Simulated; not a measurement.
**InP: single-point calculation**

- system: InP (P6₃mc, 8 atoms in the cell)
- method: DFT PBEsol, scalar-relativistic, plane waves, PAW, PAW set soft_1, no spin polarisation

The structure derives from a Materials Project entry. Figures and captions count atoms from 1; the log counts them from 0 in places.

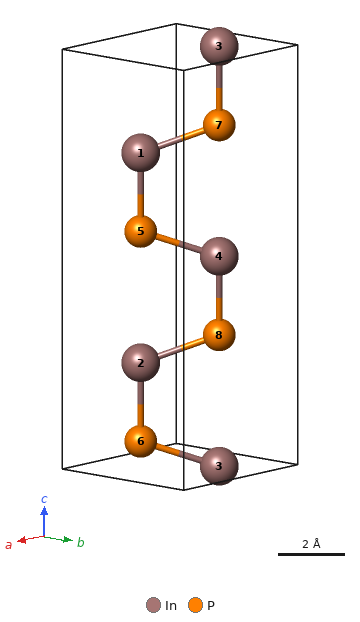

The structure (ball-and-stick view of the reduced cell, seen at an oblique angle; atoms are numbered from 1 in the order of the input). An atom can appear more than once, as a periodic image.

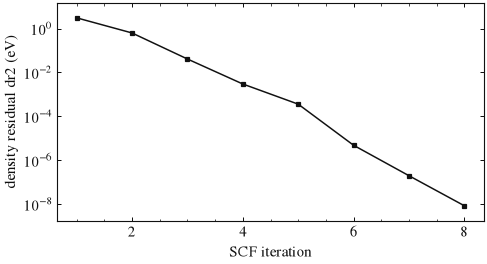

Convergence of the self-consistent field: density residual dr2 against the SCF iteration. The residual falls at every step.

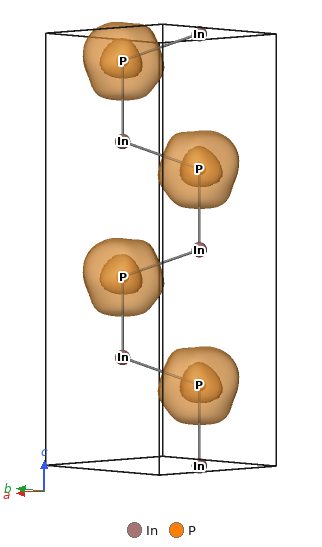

Isosurface of the electron localisation function at 0.65 (orange), seen at an oblique angle. Core shells and regions of very low density are left out. Sticks mark near contacts. The outline is the calculation cell. Values along the shortest contacts: In–P (2.54 Å): the ELF is about 0.55 at the midpoint. Core electrons are frozen (PAW), so the fields are smoothed inside the atomic spheres.

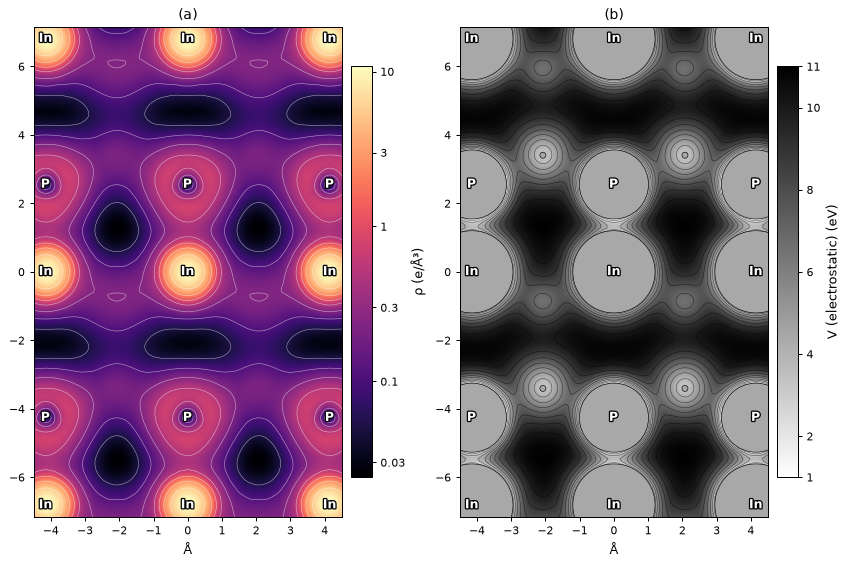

(a) valence electron density; (b) electrostatic potential (local pseudopotential plus Hartree) felt by an electron on the (100) plane of the calculation cell. Grey discs, where drawn, cover atomic cores. The section cuts through In and P sites. In–P (2.55 Å): ρ is about 0.45 e/Å³ halfway. Away from the nuclei the density in this plane falls to 0.02 e/Å³ at its lowest. Outside the cores the potential energy rises away from the atoms and is highest about 2.4 Å from the nearest atoms; outside the discs it spans about 10 eV, and its zero is arbitrary.

These pictures come from the run below.

### The input
```yaml
crystal:
  lattice:
    - [-4.1490345303, 0.0, 0.0]
    - [-2.0745172652, -3.5931693044, 0.0]
    - [0.0, 0.0, 13.6230640086]
  atoms:
    - { symbol: In, position: [0.6666666667, 0.6666666667, 0.250112115] }
    - { symbol: In, position: [0.6666666667, 0.6666666667, 0.750112115] }
    - { symbol: In, position: [0.3333333333, 0.3333333333, 0.000112115] }
    - { symbol: In, position: [0.3333333333, 0.3333333333, 0.500112115] }
    - { symbol: P, position: [0.6666666667, 0.6666666667, 0.437388385] }
    - { symbol: P, position: [0.6666666667, 0.6666666667, 0.937388385] }
    - { symbol: P, position: [0.3333333333, 0.3333333333, 0.187388385] }
    - { symbol: P, position: [0.3333333333, 0.3333333333, 0.687388385] }
basis:
  ecutwfc: 420
kpoints:
  mp_grid: { grid: [7, 7, 2] }
hamiltonian:
  xc: pbesol
  pseudopotentials: { kind: paw, paw: { folder: soft_1 } }
scf:
  occupations: { method: gaussian, width: 0.05 }
output:
  forces: true
  stress: true
  eigenvalues: true
  write_density: true
  write_potential: true
  elf: true
  volumetric_format: npy
```

Command:
```bash
dft run input.yaml --threads 2 --pin off --max-ram 4096MiB --backend cpu --events-out ev --progress --plain --runs-dir out
```

### Log
```
Warning: [file] the record states the generating functional pbe (its physics header spells it `PBE`), which answers neither for hamiltonian.xc's functional nor for the pbesol family's — results may be inconsistent (PPs are generated against a specific XC)
Warning: [file] the record states the generating functional pbe (its physics header spells it `PBE`), which answers neither for hamiltonian.xc's functional nor for the pbesol family's — results may be inconsistent (PPs are generated against a specific XC)
Engine: dft, aarch64-unknown-linux-gnu
Pseudopotentials: kind: paw
Pseudopotential: In, paw, valence charge 13, recommended cutoff 420 eV (normal), [file]
Pseudopotential: P, paw, valence charge 5, recommended cutoff 420 eV (normal), [file]
Functional definition: PBEsol
  exchange = pbesol_x
  correlation = pbesol_c
Crystal: 8 atoms, lattice volume = 203.095 Å³
Basis set: ecut = 420 eV, 3891 PW (Γ), exchange–correlation on 60×60×192 points (8 copies of the dense FFT grid, shifted against one another)
Bands: 44, of which v1, the nominal top of the filled ones, is band 36 counted from 1 (35 counted from 0)
Symmetry: 24 space group operations
Space group: P63mc (ITA 186), of the structure as read, at distance tolerance 5.9e-5 Å
k-points: 16 of 98
Non-local potential: In, projectors of the file, l = 0: 2, l = 1: 2, l = 2: 2, l = 3: 1
Non-local potential: P, projectors of the file, l = 0: 2, l = 1: 2, l = 2: 1
PAW form: soft (Blöchl's): semilocal exchange-correlation on the pseudo side does not see the compensation charge
PAW frozen core: In, regenerated for the run's functional, and the local potential with it (the file was generated under x = pbe(κ = 0.804, μ = 0.2195149727645171), c = pbe(β = 0.06672455060314922))
PAW frozen core: P, regenerated for the run's functional, and the local potential with it (the file was generated under x = pbe(κ = 0.804, μ = 0.2195149727645171), c = pbe(β = 0.06672455060314922))
PAW one-centre angular grid: In, 590 points (default); XC on 64 Gauss nodes
PAW one-centre angular grid: P, 110 points (default); XC on 64 Gauss nodes
Initial density: superposition of atomic densities (chi_scale 0.1, normalization cell, long waves kept (reshape's long-wave potential 0.00 eV rms))
Initial wavefunctions: pseudopotential atomic-orbital guess
Functional: x = pbesol(κ = 0.804, μ = 0.12345679012345678), c = pbesol(β = 0.046)
SCF iter   1: F=—  HF=-25064.540362 eV  |F-HF|=—  |Δ(HF+E_count)|=         —  Δρ=3.29e-2  dr2=3.09e0  ethr=3.10e-3  ⟨swp⟩=9.1  Hψ=3333  notcnv=0
preconditioner: auto → Resta (q_TF=auto, 2.295 Å⁻¹)  ε∞=3.9  [insulator: Δε(μ)=0.924 eV  Ē_g=12.941 eV  σ=0.050 eV  W_gap=1.00  n_scr=50 (ndim 8)  ℏωp=22.1 eV  f_vac=0.000  D(μ)=0.00/eV (n_scr^D=0)  ε∞_Penn≈3.9]
SCF iter   2: F=—  HF=-25063.776082 eV  |F-HF|=—  |Δ(HF+E_count)|=   7.64e-1  Δρ=1.77e-2  dr2=6.32e-1  ethr=3.10e-3  ⟨swp⟩=2.2  Hψ=1057  notcnv=0  defer=50
SCF iter   3: F=—  HF=-25063.660309 eV  |F-HF|=—  |Δ(HF+E_count)|=   1.16e-1  Δρ=4.10e-3  dr2=4.12e-2  ethr=8.77e-4  ⟨swp⟩=2.6  Hψ=922  notcnv=0  defer=50
SCF iter   4: F=—  HF=-25063.661291 eV  |F-HF|=—  |Δ(HF+E_count)|=   9.82e-4  Δρ=9.16e-4  dr2=2.99e-3  ethr=5.73e-5  ⟨swp⟩=2.9  Hψ=1298  notcnv=0  defer=50
SCF iter   5: F=—  HF=-25063.662972 eV  |F-HF|=—  |Δ(HF+E_count)|=   1.68e-3  Δρ=3.77e-4  dr2=3.61e-4  ethr=4.16e-6  ⟨swp⟩=2.3  Hψ=1254  notcnv=0  defer=50
SCF iter   6: F=—  HF=-25063.663434 eV  |F-HF|=—  |Δ(HF+E_count)|=   4.62e-4  Δρ=4.72e-5  dr2=4.83e-6  ethr=5.02e-7  ⟨swp⟩=2.0  Hψ=907  notcnv=0  defer=50
SCF iter   7: F=—  HF=-25063.663370 eV  |F-HF|=—  |Δ(HF+E_count)|=   6.42e-5  Δρ=8.76e-6  dr2=1.98e-7  ethr=6.70e-9  ⟨swp⟩=2.8  Hψ=1143  notcnv=0  defer=50
SCF iter   8: F=-25063.663370 eV  HF=-25063.663370 eV  |F-HF|=7.92e-9  |Δ(HF+E_count)|=   3.40e-7  Δρ=1.71e-6  dr2=8.46e-9  ethr=1.39e-10  ⟨swp⟩=18.8  Hψ=5830  notcnv=0
SCF 1 converged in 8 iterations: F = -25063.663370 eV  dr2 = 8.46e-9
  greatest PAW one-centre occupation: 0.981 electrons in one spin orbital (limit 2), on the In atom at site 1 (counted from 0), in its partial waves of l = 2
SCF converged after 8 iterations
Free energy (F): -25063.663370 eV
Harris-Foulkes:  -25063.663370 eV  (|F-HF|=7.92e-9)
Internal energy: -25063.663370 eV  (E = F + TS)
E sigma→0 (E₀):  -25063.663370 eV
Fermi energy:    7.179628 eV
--- Per-component energies (eV) ---
  E_band       = -219.611131
  E_kinetic    = 1149.870151
  E_local      = -5358.822423  (includes V_loc(G=0)·N_el)
  E_nonlocal   = 1444.373633
  E_hartree    = 2144.892429
  E_xc         = -853.417624
  E_vxc        = -600.485526  (∫ρ·V_xc dr)
  E_paw        = -18727.903775  (= ΣΔE_a)
  E_vpaw       = -1144.334216  (= ΣTr[D̂ρ^β])
  E_aug_tail   = 0.000547  (compensation charges beyond the density's cutoff)
  E_ewald      = -4863.784307
  E_core_change = 1.127999  (= ΣΔE_core)
  E_smearing   = -0.000000  (= −TS)
  E_closure    = -0.000000  (closes the sum)
  Σ components = -25063.663370   (vs F -25063.663370, Δ=0.00e0)
--- Forces (eV/Å), atoms counted from 1 ---
  atom   1  In    -0.00000000     0.00000000     0.00134116
  atom   2  In     0.00000000     0.00000000     0.00134116
  atom   3  In    -0.00000000    -0.00000000     0.00134116
  atom   4  In     0.00000000    -0.00000000     0.00134116
  atom   5  P      0.00000000     0.00000000    -0.00134149
  atom   6  P      0.00000000     0.00000000    -0.00134149
  atom   7  P     -0.00000000    -0.00000000    -0.00134149
  atom   8  P     -0.00000000    -0.00000000    -0.00134149
  max |Σ_I F_I| component: 1.32e-6 eV/Å
--- Stress (GPa, compression-positive) ---
        0.003116      -0.000000       0.000000
        0.000000       0.003116      -0.000000
        0.000000      -0.000000      -0.054318
  P = ⅓ Tr σ = -0.0160 GPa (-0.160 kbar)
--- Band table (eV; the first three rows and the last of 16) ---
  k-point 0: bands = ["-7.4429", "-7.3843", "-7.3843", "-7.3236", "-7.3169", "-7.3169", "-7.3073", "-7.3073", "-7.3073", "-7.3073", "-7.2946", "-7.2946", "-7.1895", "-7.1895", "-7.1711", "-7.1711", "-7.1711", "-7.1711", "-7.1557", "-7.1557", "-4.6762", "-4.0041", "-4.0041", "-2.9504", "1.0596", "3.3287", "3.3287", "5.8268", "5.8268", "6.2918", "6.2918", "6.2918", "6.2918", "6.7530", "6.8635", "6.8635", "7.4930", "7.9891", "8.5702", "8.5702", "10.7375", "10.7375", "11.0264", "11.3362"]
  k-point 1: bands = ["-7.4259", "-7.4259", "-7.3416", "-7.3416", "-7.3144", "-7.3144", "-7.3144", "-7.3144", "-7.2987", "-7.2987", "-7.2987", "-7.2987", "-7.1838", "-7.1838", "-7.1838", "-7.1838", "-7.1599", "-7.1599", "-7.1599", "-7.1599", "-4.4999", "-4.4999", "-3.3348", "-3.3348", "1.7572", "1.7572", "5.1986", "5.1986", "5.9549", "5.9549", "5.9549", "5.9549", "6.6811", "6.6811", "6.6811", "6.6811", "8.1504", "8.1504", "8.5908", "8.5908", "10.8957", "10.8957", "10.8957", "10.8957"]
  k-point 2: bands = ["-7.4536", "-7.4016", "-7.4016", "-7.3435", "-7.3138", "-7.3073", "-7.2966", "-7.2966", "-7.2957", "-7.2957", "-7.2829", "-7.2822", "-7.1938", "-7.1884", "-7.1771", "-7.1771", "-7.1699", "-7.1699", "-7.1627", "-7.1530", "-4.4693", "-3.8179", "-3.8179", "-2.8015", "1.1647", "3.1925", "3.1925", "4.6189", "5.3389", "5.3708", "5.3708", "5.4980", "6.0041", "6.0041", "6.5262", "6.6499", "8.6279", "8.9318", "9.3891", "9.3891", "10.4865", "10.7837", "10.7837", "11.1066"]
  k-point 15: bands = ["-7.4735", "-7.4735", "-7.4569", "-7.4569", "-7.2840", "-7.2840", "-7.2613", "-7.2613", "-7.2485", "-7.2485", "-7.2471", "-7.2471", "-7.1886", "-7.1886", "-7.1838", "-7.1838", "-7.1712", "-7.1712", "-7.1599", "-7.1599", "-2.6936", "-2.6936", "-2.3265", "-2.3265", "1.1747", "1.1747", "1.6001", "1.6001", "3.2739", "3.2739", "4.3427", "4.3427", "4.4560", "4.4560", "5.1513", "5.1513", "9.8285", "9.8285", "10.0029", "10.0029", "10.5781", "10.5781", "11.9738", "11.9738"]
```

### Key numbers

| quantity | value |
| --- | --- |
| outcome | converged |
| space group (tolerance 0.01 Å) | P6₃mc (186) |
| electrons treated | 72 |
| free energy | −25063.6634 eV |
| Fermi energy | 7.180 eV |
| gap on the k-point mesh | 0.63 eV |
| pressure | −0.02 GPa |
| largest force (length of the vector) | 0.001 eV/Å |
| hardware | 2 threads of Arm Neoverse N1, 98 GiB of memory available, shared host |
| wall time | 15 s (CPU time 29 s) |
| peak memory | 0.45 GiB |

### Remarks

The program warns: the PAW datasets were made with another functional.
